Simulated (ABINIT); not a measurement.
# CO2 (Cmce): G0W0 with ABINIT, start to end, part 2 of 3

Wanted: ground state, empty states, screening and self-energy for CO2 (Cmce).

ABINIT 10.8.3; PBEsol and many-body steps on it, plane waves. Known limits of the many-body steps: not at the basis limit; coarse k mesh.

So far. Step 2 (Ground state): The gap is indirect, with the least direct gap 0.56 eV higher.

### Step 3. Bands along the symmetry lines

Level of this step: DFT, PBEsol, plane waves, norm-conserving pseudopotentials (ABINIT).

Levels along a band path, at the cheap level, show where the edges lie and whether the meshes to come will hold them.

File run.abi:

```
acell 3*1.0 Angstrom
rprim 
  2.635911230000 -2.387378120000 0.000000000000
  2.635911230000 2.387378120000 0.000000000000
  0.000000000000 0.000000000000 6.587174910000
ntypat 2
znucl 6 8
natom 6
typat 1 1 2 2 2 2
xred 
  0.000000000000 0.000000000000 0.000000000000
  0.500000000000 0.500000000000 0.500000000000
  0.806508570000 0.193491430000 0.891843390000
  0.193491430000 0.806508570000 0.108156610000
  0.693491430000 0.306508570000 0.391843390000
  0.306508570000 0.693491430000 0.608156610000
pp_dirpath "pseudos"
pseudos "C.upf, O.upf"
ecut 37
iscf -2
irdden 1
kptopt 0
nkpt 92
kpt 
  0.00000000 0.00000000 0.00000000
  0.06250000 0.06250000 0.00000000
  0.12500000 0.12500000 0.00000000
  0.18750000 0.18750000 0.00000000
  0.25000000 0.25000000 0.00000000
  0.31250000 0.31250000 0.00000000
  0.37500000 0.37500000 0.00000000
  0.43750000 0.43750000 0.00000000
  0.50000000 0.50000000 0.00000000
  0.49438486 0.50561514 0.00000000
  0.48876971 0.51123029 0.00000000
  0.48315457 0.51684543 0.00000000
  0.47753943 0.52246057 0.00000000
  0.47192428 0.52807572 0.00000000
  0.46630914 0.53369086 0.00000000
  0.46069399 0.53930601 0.00000000
  0.45507885 0.54492115 0.00000000
  -0.45507885 0.45507885 0.00000000
  -0.39819399 0.39819399 0.00000000
  -0.34130914 0.34130914 0.00000000
  -0.28442428 0.28442428 0.00000000
  -0.22753942 0.22753942 0.00000000
  -0.17065457 0.17065457 0.00000000
  -0.11376971 0.11376971 0.00000000
  -0.05688486 0.05688486 0.00000000
  0.00000000 0.00000000 0.00000000
  0.00000000 0.00000000 0.06250000
  0.00000000 0.00000000 0.12500000
  0.00000000 0.00000000 0.18750000
  0.00000000 0.00000000 0.25000000
  0.00000000 0.00000000 0.31250000
  0.00000000 0.00000000 0.37500000
  0.00000000 0.00000000 0.43750000
  0.00000000 0.00000000 0.50000000
  -0.05688486 0.05688486 0.50000000
  -0.11376971 0.11376971 0.50000000
  -0.17065457 0.17065457 0.50000000
  -0.22753942 0.22753942 0.50000000
  -0.28442428 0.28442428 0.50000000
  -0.34130914 0.34130914 0.50000000
  -0.39819399 0.39819399 0.50000000
  -0.45507885 0.45507885 0.50000000
  0.45507885 0.54492115 0.50000000
  0.46069399 0.53930601 0.50000000
  0.46630914 0.53369086 0.50000000
  0.47192428 0.52807572 0.50000000
  0.47753943 0.52246057 0.50000000
  0.48315457 0.51684543 0.50000000
  0.48876971 0.51123029 0.50000000
  0.49438486 0.50561514 0.50000000
  0.50000000 0.50000000 0.50000000
  0.50000000 0.50000000 0.43750000
  0.50000000 0.50000000 0.37500000
  0.50000000 0.50000000 0.31250000
  0.50000000 0.50000000 0.25000000
  0.50000000 0.50000000 0.18750000
  0.50000000 0.50000000 0.12500000
  0.50000000 0.50000000 0.06250000
  0.50000000 0.50000000 0.00000000
  0.00000000 0.00000000 0.00000000
  0.00000000 0.06250000 0.00000000
  0.00000000 0.12500000 0.00000000
  0.00000000 0.18750000 0.00000000
  0.00000000 0.25000000 0.00000000
  0.00000000 0.31250000 0.00000000
  0.00000000 0.37500000 0.00000000
  0.00000000 0.43750000 0.00000000
  0.00000000 0.50000000 0.00000000
  0.00000000 0.50000000 0.06250000
  0.00000000 0.50000000 0.12500000
  0.00000000 0.50000000 0.18750000
  0.00000000 0.50000000 0.25000000
  0.00000000 0.50000000 0.31250000
  0.00000000 0.50000000 0.37500000
  0.00000000 0.50000000 0.43750000
  0.00000000 0.50000000 0.50000000
  0.00000000 0.43750000 0.50000000
  0.00000000 0.37500000 0.50000000
  0.00000000 0.31250000 0.50000000
  0.00000000 0.25000000 0.50000000
  0.00000000 0.18750000 0.50000000
  0.00000000 0.12500000 0.50000000
  0.00000000 0.06250000 0.50000000
  0.00000000 0.00000000 0.50000000
  0.06250000 0.06250000 0.50000000
  0.12500000 0.12500000 0.50000000
  0.18750000 0.18750000 0.50000000
  0.25000000 0.25000000 0.50000000
  0.31250000 0.31250000 0.50000000
  0.37500000 0.37500000 0.50000000
  0.43750000 0.43750000 0.50000000
  0.50000000 0.50000000 0.50000000
istwfk *1
nband 23
nbdbuf 2
tolwfr 1e-08
nstep 40
prtwf 0
prtvol 0
indata_prefix "in"
outdata_prefix "out"
tmpdata_prefix "tmp"
```

Launch:

```sh
OMP_NUM_THREADS=1 mpirun -n 8 abinit run.abi > log
```

Numbers of over 12 decimals in the logs are rounded to 6 here.

Output:

```text
.Version 10.8.3 of ABINIT. v10.8.2 released Aug 2026.

 Symmetries : space group Cm c a (# 64); Bravais oC (1-face-center ortho.)
[... echo of the input left out ...]
== DATASET  1 ==================================================================
-   mpi_nproc: 8, omp_nthreads: 1 (-1 if OMP is not activated)

--- !DatasetInfo
iteration_state: {dtset: 1, }
dimensions: {natom: 6, nkpt: 92, mband: 23, nsppol: 1, nspinor: 1, nspden: 1, mpw: 6054, }
cutoff_energies: {ecut:  37.0, pawecutdg:  -1.0, }
electrons: {nelect:   3.20000000E+01, charge:   0.00000000E+00, occopt:   1.00000000E+00, tsmear:   1.00000000E-02, }

 Real(R)+Recip(G) space primitive vectors, cartesian coordinates (Bohr,Bohr^-1):
 R(1)=  4.9811503 -4.5114908  0.0000000  G(1)=  0.1003784 -0.1108281  0.0000000
 R(2)=  4.9811503  4.5114908  0.0000000  G(2)=  0.1003784  0.1108281  0.0000000
 R(3)=  0.0000000  0.0000000 12.4479565  G(3)=  0.0000000  0.0000000  0.0803345
 Unit cell volume ucvol=  5.5947126E+02 bohr^3
 Angles (23,13,12)=  9.00000000E+01  9.00000000E+01  8.43350681E+01 degrees

 getcut: wavevector=  0.0000  0.0000  0.0000  ngfft=  40  40  72
         ecut(hartree)=     37.000   => boxcut(ratio)=   2.11236

--- Pseudopotential description ------------------------------------------------
- C Generated using ONCVPSP code by D. R. Hamann
-  6.00000   4.00000  180301                  znucl, zion, pspdat
12 -116133 1 -1 1248                          pspcod,pspxc,lmax,lloc,mmax
     nproj     2     2     0
  pspatm : epsatm=    4.34909242
         --- l  ekb(1:nproj) -->
             0    6.468939    0.390031
             1   -4.179695   -0.878453
 pspatm: atomic psp has been read  and splines computed

- O Generated using ONCVPSP code by D. R. Hamann
-  8.00000   6.00000  180301                  znucl, zion, pspdat
12 -116133 2 -1 936                           pspcod,pspxc,lmax,lloc,mmax
     nproj     2     2     1
  pspatm : epsatm=    6.22910120
         --- l  ekb(1:nproj) -->
             0    6.050032    0.820363
[...]
2   -1.335834
 pspatm: atomic psp has been read  and splines computed

--------------------------------------------------------------------------------

================================================================================
 prteigrs : about to open file out_EIG
 Non-SCF case, kpt    1 (  0.00000  0.00000  0.00000), residuals and eigenvalues=
  8.11E-09  4.35E-09  5.18E-09  3.58E-09  7.57E-09  7.34E-09  4.40E-09  2.67E-09
  5.91E-09  7.59E-09  2.36E-09  2.73E-09  5.63E-09  4.26E-09  4.82E-09  4.18E-09
  8.84E-09  4.33E-09  3.52E-09  7.87E-09  7.17E-09  4.06E-09  5.52E-09
 -8.7616E-01 -8.6985E-01 -8.3270E-01 -8.2967E-01 -3.0869E-01 -3.0578E-01
 -3.0115E-01 -2.6616E-01 -2.4628E-01 -2.4493E-01 -2.4452E-01 -2.4280E-01
 -1.5021E-01 -1.4851E-01 -1.3704E-01 -1.3510E-01  1.2738E-01  1.4672E-01
[...]
-1.3925E-01 -1.3925E-01 -1.2562E-01 -1.2562E-01  1.9227E-01  1.9227E-01
  2.1163E-01  2.1163E-01  2.9693E-01  2.9693E-01  3.8665E-01

--- !ResultsGS
iteration_state: {dtset: 1, }
comment   : Summary of ground state results
lattice_vectors:
- [  4.9811503,  -4.5114908,   0.0000000, ]
- [  4.9811503,   4.5114908,   0.0000000, ]
- [  0.0000000,   0.0000000,  12.4479565, ]
lattice_lengths: [   6.72052,    6.72052,   12.44796, ]
lattice_angles: [ 90.000,  90.000,  84.335, ] # degrees, (23, 13, 12)
lattice_volume:   5.5947126E+02
convergence: {deltae:  0.000E+00, res2:  0.000E+00, residm:  9.999E-09, diffor:  0.000E+00, }
etotal    :  -7.79090599E+01
entropy   :   0.00000000E+00
fermie    :  -1.14492192E-01
cartesian_stress_tensor: null
pressure_GPa: null
xred      :
- [  0.0000E+00,   0.0000E+00,   0.0000E+00,  C]
- [  5.0000E-01,   5.0000E-01,   5.0000E-01,  C]
- [  8.0651E-01,   1.9349E-01,   8.9184E-01,  O]
- [  1.9349E-01,   8.0651E-01,   1.0816E-01,  O]
- [  6.9349E-01,   3.0651E-01,   3.9184E-01,  O]
- [  3.0651E-01,   6.9349E-01,   6.0816E-01,  O]
cartesian_forces: null
force_length_stats: {min: null, max: null, mean: null, }

 Integrated electronic density in atomic spheres:
 ------------------------------------------------
 Atom  Sphere_radius  Integrated_density
[...]
================================================================================

 ----iterations are completed or convergence reached----

 Mean square residual over all n,k,spin=   54.161E-10; max=  99.989E-10
 reduced coordinates (array xred) for    6 atoms
[...]
0.693491430000      0.306508570000      0.391843390000
       0.306508570000      0.693491430000      0.608156610000

 cartesian coordinates (angstrom) at end:
    1      0.000000     0.000000     0.000000
    2      2.635911    -0.000000     3.293587
    3      2.635911    -1.463504     5.874728
    4      2.635911     1.463504     0.712447
    5      2.635911    -0.923874     2.581141
    6      2.635911     0.923874     4.006034
 length scales=  1.889726125908  1.889726125908  1.889726125908 bohr
              =  1.000000000000  1.000000000000  1.000000000000 angstroms
 prteigrs : about to open file out_EIG
 Eigenvalues (hartree) for nkpt=  92  k points:
 kpt#   1, nband= 23, wtk=  1.00000, kpt=  0.0000  0.0000  0.0000 (reduced coord)
[...]
kpt#   2, nband= 23, wtk=  1.00000, kpt=  0.0625  0.0625  0.0000 (reduced coord)
[...]
kpt#   3, nband= 23, wtk=  1.00000, kpt=  0.1250  0.1250  0.0000 (reduced coord)
[...]
kpt#  91, nband= 23, wtk=  1.00000, kpt=  0.4375  0.4375  0.5000 (reduced coord)
[...]
0.19205    0.19205    0.20917    0.20917    0.28927    0.28927    0.38638
 kpt#  92, nband= 23, wtk=  1.00000, kpt=  0.5000  0.5000  0.5000 (reduced coord)
  -0.86506   -0.86506   -0.83425   -0.83425   -0.32074   -0.32074   -0.29133   -0.29133
  -0.26830   -0.26830   -0.26328   -0.26328   -0.13925   -0.13925   -0.12562   -0.12562
   0.19227    0.19227    0.21163    0.21163    0.29693    0.29693    0.38665

== END DATASET(S) ==============================================================
================================================================================

 -outvars: echo values of variables after computation  --------
            nband          23
             nkpt          92
          spgroup          64
 [... the other variables as echoed above ...]

 Calculation completed.
```

The job ended after 23 s (8 MPI ranks of Arm Neoverse V2, shared host; peak memory 0.73 GiB; 3.1 min of CPU time).

Numbers from this step:

```yaml
gap: 6.582 eV
k_of_the_valence_top: 0.5, 0.5, 0
k_of_the_conduction_bottom: 0, 0, 0
least_direct_gap: 7.142 eV
```

The gap is 6.582 eV, as in the run before at this level.

The electronic bands at the labelled points (eV, zero at the top of the highest filled band):

```
     point  band 13  band 14  band 15  band 16  band 17  band 18  band 19  band 20
         Γ    -0.97    -0.93    -0.61    -0.56     6.58     7.11     7.65     7.79
         Y    -0.99    -0.64    -0.33     0.00     7.77     8.83     8.93     8.99
        F0    -0.95    -0.64    -0.32    -0.01     7.77     8.79     8.91     8.94
jump to Δ0    -0.95    -0.64    -0.32    -0.01     7.77     8.79     8.91     8.94
         Γ    -0.97    -0.93    -0.61    -0.56     6.58     7.11     7.65     7.79
         Z    -0.79    -0.79    -0.73    -0.73     7.44     7.44     7.66     7.66
        B0    -0.65    -0.65    -0.31    -0.31     8.33     8.33     8.85     8.85
jump to G0    -0.65    -0.65    -0.31    -0.31     8.33     8.33     8.85     8.85
         T    -0.67    -0.67    -0.30    -0.30     8.35     8.35     8.87     8.87
         Y    -0.99    -0.64    -0.33     0.00     7.77     8.83     8.93     8.99
 jump to Γ    -0.97    -0.93    -0.61    -0.56     6.58     7.11     7.65     7.79
         S    -0.69    -0.69    -0.29    -0.29     7.56     7.56     8.56     8.56
         R    -0.77    -0.77    -0.24    -0.24     7.64     7.64     8.61     8.61
         Z    -0.79    -0.79    -0.73    -0.73     7.44     7.44     7.66     7.66
         T    -0.67    -0.67    -0.30    -0.30     8.35     8.35     8.87     8.87
```

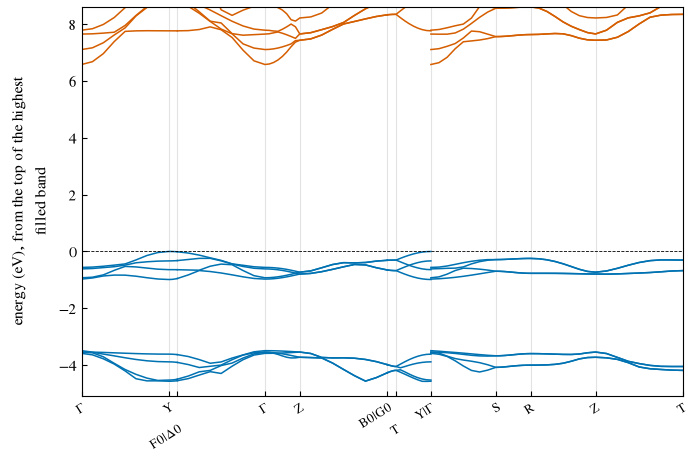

Electronic bands along the path; lines of filled and empty bands in two colours.

### Step 4. Empty states on the mesh, 4×4×2 mesh, 100 bands

The sums over transitions need many empty states on a uniform mesh; this step solves for them.

File run.abi:

```
acell 3*1.0 Angstrom
rprim 
  2.635911230000 -2.387378120000 0.000000000000
  2.635911230000 2.387378120000 0.000000000000
  0.000000000000 0.000000000000 6.587174910000
ntypat 2
znucl 6 8
natom 6
typat 1 1 2 2 2 2
xred 
  0.000000000000 0.000000000000 0.000000000000
  0.500000000000 0.500000000000 0.500000000000
  0.806508570000 0.193491430000 0.891843390000
  0.193491430000 0.806508570000 0.108156610000
  0.693491430000 0.306508570000 0.391843390000
  0.306508570000 0.693491430000 0.608156610000
pp_dirpath "pseudos"
pseudos "C.upf, O.upf"
ecut 37
ngkpt 4 4 2
nshiftk 1
shiftk 0 0 0
kptopt 1
chksymbreak 0
iscf -2
irdden 1
istwfk *1
nband 100
nbdbuf 8
tolwfr 1e-09
nstep 60
prtvol 0
indata_prefix "in"
outdata_prefix "out"
tmpdata_prefix "tmp"
```

Output:

```text
.Version 10.8.3 of ABINIT. v10.8.2 released Aug 2026.

 Symmetries : space group Cm c a (# 64); Bravais oC (1-face-center ortho.)
[... echo of the input left out ...]
== DATASET  1 ==================================================================
-   mpi_nproc: 8, omp_nthreads: 1 (-1 if OMP is not activated)

--- !DatasetInfo
iteration_state: {dtset: 1, }
dimensions: {natom: 6, nkpt: 14, mband: 100, nsppol: 1, nspinor: 1, nspden: 1, mpw: 6054, }
cutoff_energies: {ecut:  37.0, pawecutdg:  -1.0, }
electrons: {nelect:   3.20000000E+01, charge:   0.00000000E+00, occopt:   1.00000000E+00, tsmear:   1.00000000E-02, }

 Real(R)+Recip(G) space primitive vectors, cartesian coordinates (Bohr,Bohr^-1):
 R(1)=  4.9811503 -4.5114908  0.0000000  G(1)=  0.1003784 -0.1108281  0.0000000
 R(2)=  4.9811503  4.5114908  0.0000000  G(2)=  0.1003784  0.1108281  0.0000000
 R(3)=  0.0000000  0.0000000 12.4479565  G(3)=  0.0000000  0.0000000  0.0803345
 Unit cell volume ucvol=  5.5947126E+02 bohr^3
 Angles (23,13,12)=  9.00000000E+01  9.00000000E+01  8.43350681E+01 degrees

 getcut: wavevector=  0.0000  0.0000  0.0000  ngfft=  40  40  72
         ecut(hartree)=     37.000   => boxcut(ratio)=   2.11236

--- Pseudopotential description ------------------------------------------------
- C Generated using ONCVPSP code by D. R. Hamann
-  6.00000   4.00000  180301                  znucl, zion, pspdat
12 -116133 1 -1 1248                          pspcod,pspxc,lmax,lloc,mmax
     nproj     2     2     0
  pspatm : epsatm=    4.34909242
         --- l  ekb(1:nproj) -->
             0    6.468939    0.390031
             1   -4.179695   -0.878453
 pspatm: atomic psp has been read  and splines computed

- O Generated using ONCVPSP code by D. R. Hamann
-  8.00000   6.00000  180301                  znucl, zion, pspdat
12 -116133 2 -1 936                           pspcod,pspxc,lmax,lloc,mmax
     nproj     2     2     1
  pspatm : epsatm=    6.22910120
         --- l  ekb(1:nproj) -->
             0    6.050032    0.820363
[...]
2   -1.335834
 pspatm: atomic psp has been read  and splines computed

--------------------------------------------------------------------------------

================================================================================
 prteigrs : about to open file out_EIG
 Non-SCF case, kpt    1 (  0.00000  0.00000  0.00000), residuals and eigenvalues=
  7.79E-11  7.02E-10  1.41E-10  2.14E-10  7.26E-10  8.28E-11  7.58E-11  6.88E-11
  8.13E-10  1.04E-10  7.78E-11  7.24E-11  6.49E-11  7.62E-10  6.39E-11  6.04E-11
  6.25E-10  5.38E-11  7.67E-10  6.37E-11  5.54E-11  8.37E-10  6.10E-10  6.77E-10
[...]
1.17E-07  9.68E-08  9.45E-07  1.85E-05
 -8.7616E-01 -8.6985E-01 -8.3270E-01 -8.2967E-01 -3.0869E-01 -3.0578E-01
 -3.0115E-01 -2.6616E-01 -2.4628E-01 -2.4493E-01 -2.4452E-01 -2.4280E-01
 -1.5021E-01 -1.4851E-01 -1.3704E-01 -1.3510E-01  1.2738E-01  1.4672E-01
[...]
1.8310E+00  1.8323E+00  1.8360E+00  1.8478E+00  1.8708E+00  1.8813E+00
  1.8843E+00  1.8992E+00  1.9042E+00  1.9088E+00  1.9188E+00  1.9313E+00
  1.9445E+00  1.9546E+00  1.9631E+00  1.9748E+00
 prteigrs : prtvol=0 or 1, do not print more k-points.

--- !ResultsGS
iteration_state: {dtset: 1, }
comment   : Summary of ground state results
lattice_vectors:
- [  4.9811503,  -4.5114908,   0.0000000, ]
- [  4.9811503,   4.5114908,   0.0000000, ]
- [  0.0000000,   0.0000000,  12.4479565, ]
lattice_lengths: [   6.72052,    6.72052,   12.44796, ]
lattice_angles: [ 90.000,  90.000,  84.335, ] # degrees, (23, 13, 12)
lattice_volume:   5.5947126E+02
convergence: {deltae:  0.000E+00, res2:  0.000E+00, residm:  9.962E-10, diffor:  0.000E+00, }
etotal    :  -7.79090599E+01
entropy   :   0.00000000E+00
fermie    :  -1.14492192E-01
cartesian_stress_tensor: null
pressure_GPa: null
xred      :
- [  0.0000E+00,   0.0000E+00,   0.0000E+00,  C]
- [  5.0000E-01,   5.0000E-01,   5.0000E-01,  C]
- [  8.0651E-01,   1.9349E-01,   8.9184E-01,  O]
- [  1.9349E-01,   8.0651E-01,   1.0816E-01,  O]
- [  6.9349E-01,   3.0651E-01,   3.9184E-01,  O]
- [  3.0651E-01,   6.9349E-01,   6.0816E-01,  O]
cartesian_forces: null
force_length_stats: {min: null, max: null, mean: null, }

 Integrated electronic density in atomic spheres:
 ------------------------------------------------
 Atom  Sphere_radius  Integrated_density
[...]
================================================================================

 ----iterations are completed or convergence reached----

 Mean square residual over all n,k,spin=   36.562E-11; max=  99.616E-11
 reduced coordinates (array xred) for    6 atoms
[...]
0.693491430000      0.306508570000      0.391843390000
       0.306508570000      0.693491430000      0.608156610000

 cartesian coordinates (angstrom) at end:
    1      0.000000     0.000000     0.000000
[...]
6      2.635911     0.923874     4.006034
 length scales=  1.889726125908  1.889726125908  1.889726125908 bohr
              =  1.000000000000  1.000000000000  1.000000000000 angstroms
 prteigrs : about to open file out_EIG
 Eigenvalues (hartree) for nkpt=  14  k points:
 kpt#   1, nband=100, wtk=  0.03125, kpt=  0.0000  0.0000  0.0000 (reduced coord)
[...]
1.73978    1.76054    1.77234    1.81192    1.83101    1.83230    1.83600    1.84777
   1.87077    1.88126    1.88432    1.89924    1.90419    1.90885    1.91877    1.93127
   1.94445    1.95465    1.96314    1.97477
 prteigrs : prtvol=0 or 1, do not print more k-points.

== END DATASET(S) ==============================================================
================================================================================

 -outvars: echo values of variables after computation  --------
            nband         100
             nkpt          14
          spgroup          64
 [... the other variables as echoed above ...]

 Calculation completed.
```

It took 27 s on 8 MPI ranks; peak memory 0.7 GiB; 3.6 min of CPU time.

This step gave:

```yaml
gap: 6.582 eV
k_of_the_valence_top: 0.5, 0.5, 0
k_of_the_conduction_bottom: 0, 0, 0
least_direct_gap: 7.142 eV
k_points_computed: 14
lowest_point_of_the_top_converged_band_above_the_valence_top: 53.0086 eV
```

On this mesh the gap is 6.582 eV.

(Part 2 of 3 ends here.)

[Paths, hosts, dates, memory and timing lines, banners, echoed tables and standing remarks are left out of the program output.]

[Logs are printed without paths, hosts, clocks, repeated set-up lines and the standing remarks that a program may print on its own settings, such as how far it seeks lower states.]

[Runs of the session that timed out or met a known fault of the program may be left out.]

[Hosts, paths, dates, database ids (printed as entryN), source tags and the programs' standing remarks are cut or masked in the printed files.]

[G0W0 gaps are taken among the corrected bands and points alone; a level outside them can change the order at an edge.]

[Where the unnamed code stands beside ABINIT at settings called matched, ABINIT's density can come from a denser mesh and the files from another edition; pairs whose starting gaps differed by over 0.03 eV were left out, so agreement reads better than it is.]
